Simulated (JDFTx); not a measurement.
**Band-structure run, with input and output: CsPbCl3**

- system: CsPbCl3 (Pm-3m, 5 atoms in the cell)
- method: Kohn-Sham DFT of a periodic cell, LDA, PseudoDojo-SR-LDA-0.4.1-standard, no spin polarisation (JDFTx 1.7.0 (patched build))

The structure derives from an entry of the Crystallography Open Database.

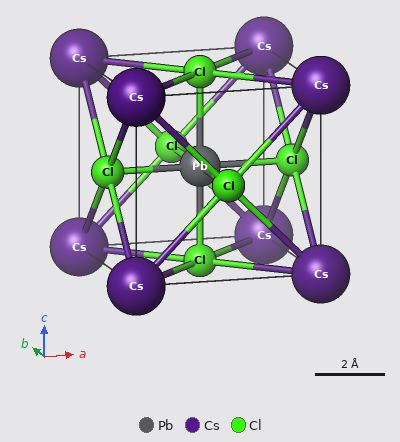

The structure (ball-and-stick view of the cell of the calculation, seen slightly off an axis). An atom can appear more than once, as a periodic image.

### Input file
```
lattice \
   10.5919149285     0.0000000000     0.0000000000 \
    0.0000000000    10.5919149285     0.0000000000 \
    0.0000000000     0.0000000000    10.5919149285
coords-type Cartesian
ion Pb     5.2959574643     5.2959574643     5.2959574643 1
ion Cs     0.0000000000     0.0000000000     0.0000000000 1
ion Cl     5.2959574643     0.0000000000     5.2959574643 1
ion Cl     0.0000000000     5.2959574643     5.2959574643 1
ion Cl     5.2959574643     5.2959574643     0.0000000000 1

ion-species pseudo/Pb.upf
ion-species pseudo/Cs.upf
ion-species pseudo/Cl.upf
elec-cutoff 28 224
elec-ex-corr lda-PW
elec-smearing Fermi 0.0018374661
elec-n-bands 30
electronic-minimize nIterations 30 energyDiffThreshold 1e-06
davidson-band-ratio 1.3
forces-output-coords Cartesian
include path.kpoints
symmetries none
fix-electron-density run.$VAR

dump-name bands.$VAR
dump End Ecomponents EigStats BandEigs Kpoints Forces
```

### File path.kpoints
```
kpoint +0.0000000000 +0.0000000000 +0.0000000000 0.020000000000
kpoint +0.0000000000 +0.0833333333 +0.0000000000 0.020000000000
kpoint +0.0000000000 +0.1666666667 +0.0000000000 0.020000000000
kpoint +0.0000000000 +0.2500000000 +0.0000000000 0.020000000000
kpoint +0.0000000000 +0.3333333333 +0.0000000000 0.020000000000
kpoint +0.0000000000 +0.4166666667 +0.0000000000 0.020000000000
kpoint +0.0000000000 +0.5000000000 +0.0000000000 0.020000000000
kpoint +0.0833333333 +0.5000000000 +0.0000000000 0.020000000000
kpoint +0.1666666667 +0.5000000000 +0.0000000000 0.020000000000
kpoint +0.2500000000 +0.5000000000 +0.0000000000 0.020000000000
kpoint +0.3333333333 +0.5000000000 +0.0000000000 0.020000000000
kpoint +0.4166666667 +0.5000000000 +0.0000000000 0.020000000000
kpoint +0.5000000000 +0.5000000000 +0.0000000000 0.020000000000
kpoint +0.4444444444 +0.4444444444 +0.0000000000 0.020000000000
kpoint +0.3888888889 +0.3888888889 +0.0000000000 0.020000000000
kpoint +0.3333333333 +0.3333333333 +0.0000000000 0.020000000000
kpoint +0.2777777778 +0.2777777778 +0.0000000000 0.020000000000
kpoint +0.2222222222 +0.2222222222 +0.0000000000 0.020000000000
kpoint +0.1666666667 +0.1666666667 +0.0000000000 0.020000000000
kpoint +0.1111111111 +0.1111111111 +0.0000000000 0.020000000000
kpoint +0.0555555556 +0.0555555556 +0.0000000000 0.020000000000
kpoint +0.0000000000 +0.0000000000 +0.0000000000 0.020000000000
kpoint +0.0454545455 +0.0454545455 +0.0454545455 0.020000000000
kpoint +0.0909090909 +0.0909090909 +0.0909090909 0.020000000000
kpoint +0.1363636364 +0.1363636364 +0.1363636364 0.020000000000
kpoint +0.1818181818 +0.1818181818 +0.1818181818 0.020000000000
kpoint +0.2272727273 +0.2272727273 +0.2272727273 0.020000000000
kpoint +0.2727272727 +0.2727272727 +0.2727272727 0.020000000000
kpoint +0.3181818182 +0.3181818182 +0.3181818182 0.020000000000
kpoint +0.3636363636 +0.3636363636 +0.3636363636 0.020000000000
kpoint +0.4090909091 +0.4090909091 +0.4090909091 0.020000000000
kpoint +0.4545454545 +0.4545454545 +0.4545454545 0.020000000000
kpoint +0.5000000000 +0.5000000000 +0.5000000000 0.020000000000
kpoint +0.4500000000 +0.5000000000 +0.4500000000 0.020000000000
kpoint +0.4000000000 +0.5000000000 +0.4000000000 0.020000000000
kpoint +0.3500000000 +0.5000000000 +0.3500000000 0.020000000000
kpoint +0.3000000000 +0.5000000000 +0.3000000000 0.020000000000
kpoint +0.2500000000 +0.5000000000 +0.2500000000 0.020000000000
kpoint +0.2000000000 +0.5000000000 +0.2000000000 0.020000000000
kpoint +0.1500000000 +0.5000000000 +0.1500000000 0.020000000000
kpoint +0.1000000000 +0.5000000000 +0.1000000000 0.020000000000
kpoint +0.0500000000 +0.5000000000 +0.0500000000 0.020000000000
kpoint +0.0000000000 +0.5000000000 +0.0000000000 0.020000000000
kpoint +0.5000000000 +0.5000000000 +0.0000000000 0.020000000000
kpoint +0.5000000000 +0.5000000000 +0.0833333333 0.020000000000
kpoint +0.5000000000 +0.5000000000 +0.1666666667 0.020000000000
kpoint +0.5000000000 +0.5000000000 +0.2500000000 0.020000000000
kpoint +0.5000000000 +0.5000000000 +0.3333333333 0.020000000000
kpoint +0.5000000000 +0.5000000000 +0.4166666667 0.020000000000
kpoint +0.5000000000 +0.5000000000 +0.5000000000 0.020000000000
```

Machine: 1 thread of Arm Neoverse V2, 24 GiB of memory available, shared host.

Launched with:
```bash
jdftx -c 1 -i bands.in -o bands.out
```

### What the program printed
```
*************** JDFTx 1.7.0 (patched build) ***************

Input parsed successfully to the following command list (including defaults):
[... the input with its defaults ...]

---------- Initializing the Grid ----------
R =
[      10.5919            0            0  ]
[            0      10.5919            0  ]
[            0            0      10.5919  ]
unit cell volume = 1188.29
G =
[   0.593206          0          0  ]
[          0   0.593206          0  ]
[          0          0   0.593206  ]
Minimum fftbox size, Smin = [  72  72  72  ]
Chosen fftbox size, S = [  72  72  72  ]

---------- Initializing tighter grid for wavefunction operations ----------
R =
[      10.5919            0            0  ]
[            0      10.5919            0  ]
[            0            0      10.5919  ]
unit cell volume = 1188.29
G =
[   0.593206          0          0  ]
[          0   0.593206          0  ]
[          0          0   0.593206  ]
Minimum fftbox size, Smin = [  52  52  52  ]
Chosen fftbox size, S = [  54  54  54  ]

---------- Exchange Correlation functional ----------
Initalized Slater LDA exchange.
Initalized Perdew-Wang LDA correlation.

---------- Setting up pseudopotentials ----------
Width of ionic core gaussian charges (only for fluid interactions / plotting) set to 0

Reading pseudopotential file 'pseudo/Pb.upf':
  'Pb' pseudopotential, 'SLA  PW   NOGX NOGC' functional
  Generated using ONCVPSP code by D. R. Hamann
  14 valence electrons, 3 orbitals, 6 projectors, 1001 radial grid points, with lMax = 2
    5D    l: 2   occupation: 10.0   eigenvalue: -0.782505
    6S    l: 0   occupation:  2.0   eigenvalue: -0.452800
    6P    l: 1   occupation:  2.0   eigenvalue: -0.136146
  Core radius for overlap checks: 2.30 bohrs.

Reading pseudopotential file 'pseudo/Cs.upf':
  'Cs' pseudopotential, 'SLA  PW   NOGX NOGC' functional
  Generated using ONCVPSP code by D. R. Hamann
  9 valence electrons, 3 orbitals, 8 projectors, 1001 radial grid points, with lMax = 3
    5S    l: 0   occupation:  2.0   eigenvalue: -0.988495
    5P    l: 1   occupation:  6.0   eigenvalue: -0.500015
    6S    l: 0   occupation:  1.0   eigenvalue: -0.081769
  WARNING: large normalization error in atomic orbital 2s (integral: 0.969179).
  Core radius for overlap checks: 2.04 bohrs.

Reading pseudopotential file 'pseudo/Cl.upf':
  'Cl' pseudopotential, 'SLA  PW   NOGX NOGC' functional
  Generated using ONCVPSP code by D. R. Hamann
  7 valence electrons, 2 orbitals, 6 projectors, 1001 radial grid points, with lMax = 2
    3S    l: 0   occupation:  2.0   eigenvalue: -0.760433
    3P    l: 1   occupation:  5.0   eigenvalue: -0.319777
  Core radius for overlap checks: 1.71 bohrs.

Initialized 3 species with 5 total atoms.

Folded 50 k-points by 1x1x1 to 50 k-points.

---------- Setting up k-points, bands, fillings ----------
No reducable k-points.
Computing the number of bands and number of electrons
Calculating initial fillings.
nElectrons:  44.000000   nBands: 30   nStates: 50

----- Setting up reduced wavefunction bases (one per k-point) -----
average nbasis = 8407.420 , ideal nbasis = 8409.196

---------- Setting up ewald sum ----------
Optimum gaussian width for ewald sums = 3.231391 bohr.
Real space sum over 729 unit cells with max indices [  4  4  4  ]
Reciprocal space sum over 2197 terms with max indices [  6  6  6  ]

---------- Allocating electronic variables ----------
Reading n from file 'run.n' ... done
Initializing wave functions:  linear combination of atomic orbitals
Note: number of bands (30) exceeds available atomic orbitals (26)

----------- Band structure minimization -------------
Minimization will be done independently for each quantum number.

---- Minimization of quantum number:     0  [ +0.0000000 +0.0000000 +0.0000000 ]  0.040000000 ----
BandDavidson: Iter:   0  Eband: -0.025089979147792
BandDavidson: Iter:   1  Eband: -0.060149043898250  dEband: -3.505906e-02
BandDavidson: Iter:   2  Eband: -0.071407159838212  dEband: -1.125812e-02
BandDavidson: Iter:   3  Eband: -0.075404761980790  dEband: -3.997602e-03
[... 973 lines of inner loops ...]
BandDavidson: Iter:  17  Eband: -0.078727298048192  dEband: -1.196264e-06
BandDavidson: Iter:  18  Eband: -0.078728117214309  dEband: -8.191661e-07
BandDavidson: Converged (dEband<1.000000e-06)
	FillingsUpdate:  mu: +0.172197331  nElectrons: 44.000000

Dumping 'bands.eigStats' ...
	eMin: -0.641306 at state 21 ( [ +0.000000 +0.000000 +0.000000 ] spin 0 )
	HOMO: +0.141296 at state 49 ( [ +0.500000 +0.500000 +0.500000 ] spin 0 )
	mu  : +0.172197
	LUMO: +0.205549 at state 32 ( [ +0.500000 +0.500000 +0.500000 ] spin 0 )
	eMax: +0.388880 at state 49 ( [ +0.500000 +0.500000 +0.500000 ] spin 0 )
	HOMO-LUMO gap: +0.064252
	Optical gap  : +0.064253 at state 49 ( [ +0.500000 +0.500000 +0.500000 ] spin 0 )
Done!
```

### Summary

| quantity | value |
| --- | --- |
| outcome | converged |
| space group (tolerance 0.01 Å) | Pm-3m (221) |
| electrons treated | 44 |
| gap on the band path | 1.75 eV |
| wall time | 3.2 min |
| peak memory | 0.3 GiB |

### Notes

Notes on the run: WARNING: large normalization error in atomic orbital 2s (integral: 0.969179). Spin–orbit coupling is left out, which matters for Pb.
